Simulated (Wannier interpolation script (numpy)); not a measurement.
# How AlRh turns charge current into spin current

AlRh in the cubic space group Pm3̄m, with a = 2.977 Å. Bands with spin–orbit coupling from PBE in the unnamed code were turned into Wannier functions on 5 × 5 × 5 k-points and interpolated to 105 × 105 × 105 for the sum, with Fermi occupations at 300 K. Here σ^z_xy means spin along z carried along x by a field along y, in units of (ħ/e) S/cm; papers that use ħ/2e print twice the number. In this cubic crystal one number holds for every such set of perpendicular axes, up to the sign.

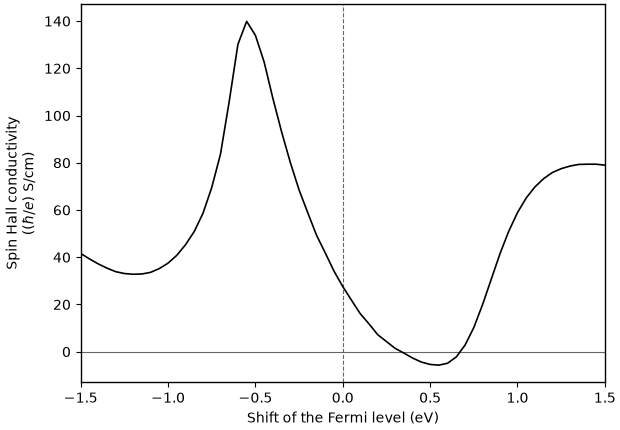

At the Fermi level the spin Hall conductivity is 28 (ħ/e) S/cm. It is sensitive to the filling: within 0.1 eV to either side it ranges from 16 to 42 (ħ/e) S/cm. The sign changes at about +0.35 and +0.65 eV. The curve lies farthest from zero at −0.55 eV, with 140 (ħ/e) S/cm. Quantum ESPRESSO, with its own potentials, gives 23 (ħ/e) S/cm for the same cell, so the digits say more than the method can. Small kinks in the curve can come from the finite mesh. The horizontal axis shifts the Fermi level through fixed bands, a rough stand-in for doping or alloying. Only the intrinsic part is computed, which comes from the bands of the perfect crystal; scattering at impurities adds to it in experiment. Whether AlRh takes this structure at room conditions isn't tested here.

The run (Wannier interpolation script, sums over meshes up to 105×105×105, PBE, spin-orbit, AlRh, 2 atoms, k-mesh 5×5×5, cutoff 420 eV) took 37 s on 4 threads of Arm Neoverse V2, shared host. The earlier runs whose files it reads are not counted.
